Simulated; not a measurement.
Co

```xyz
2
Lattice="2.4719 0.0000 0.0000 -1.2360 2.1408 0.0000 0.0000 0.0000 3.9878" Properties=species:S:1:pos:R:3 pbc="T T T"
Co    0.0000    1.4272    2.9908
Co    1.2360    0.7136    0.9969
```

Space group P6₃/mmc; a structure from a database of computed crystals, not necessarily the ambient phase; spin-polarised.

All numbers below come from Kohn-Sham DFT of a periodic cell, PBE with D3(BJ), built-in PAW.

The density is the valence pseudo-density of a PAW calculation; it isn't the true density close to the nuclei.

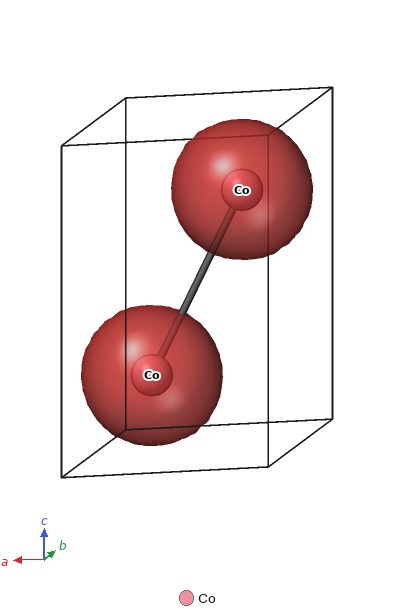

Figure 1. Isosurfaces of the magnetisation density (up minus down) at +0.1 (red) and −0.1 e/Å³ (blue), seen at an oblique angle. Sticks mark near contacts.

Which atoms carry the moments, and with what signs?

The spin density sits on Co: +1.7 μB (×2) in one cell of 2 atoms: parallel moments (a ferromagnetic arrangement) in this solution. The cell of the calculation (2 atoms) carries 3.2 μB of net spin moment. Only one sign reaches the isovalue.

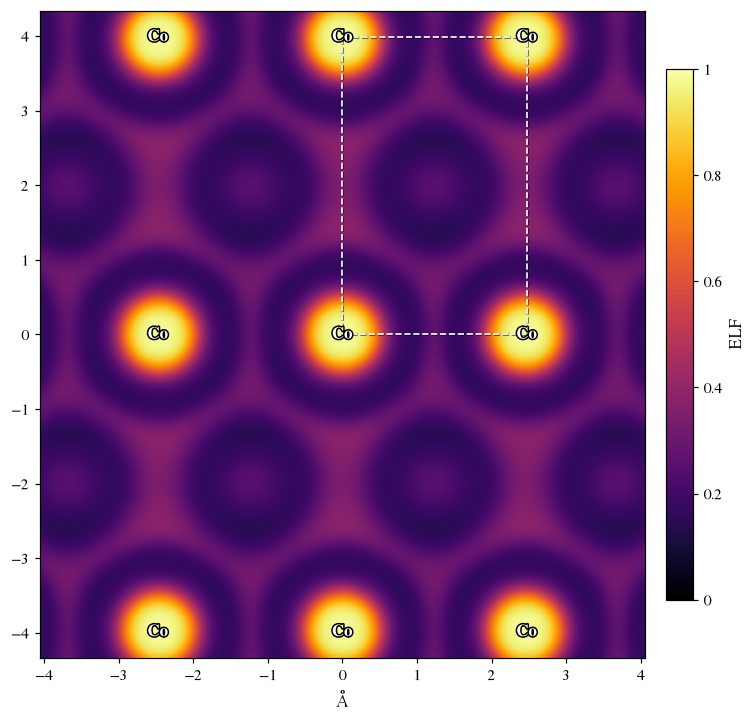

Figure 2. ELF on the (100) plane of the conventional cell.

Describe what can be read from this map.

- The section cuts through Co sites.
- Atoms just off the plane (Co, 0.7 Å away) can leave unmarked features too.
- Co–Co (2.47 Å): the ELF is about 0.25 at the midpoint (no shared electron pair shows on this line).
- The features right at Co lie inside the PAW spheres, where the map follows smoothed inner orbitals and isn't to be read closely.

Metal or insulator at this level of theory?

It is gapless in this calculation (a metal or semimetal).

Timing: the PBE+D3(BJ) cell relaxation behind this (2 atoms in its input) took 45 s on 2 threads of Intel Xeon at 2.5 GHz (Skylake/Cascade Lake), with a peak memory of 0.42 GiB. Launch command: `dft run input.yaml --threads 2 --pin off --max-ram 5632MiB --backend cpu --events-out ev --progress --plain --runs-dir out`. The host was shared, and the program was a development build.
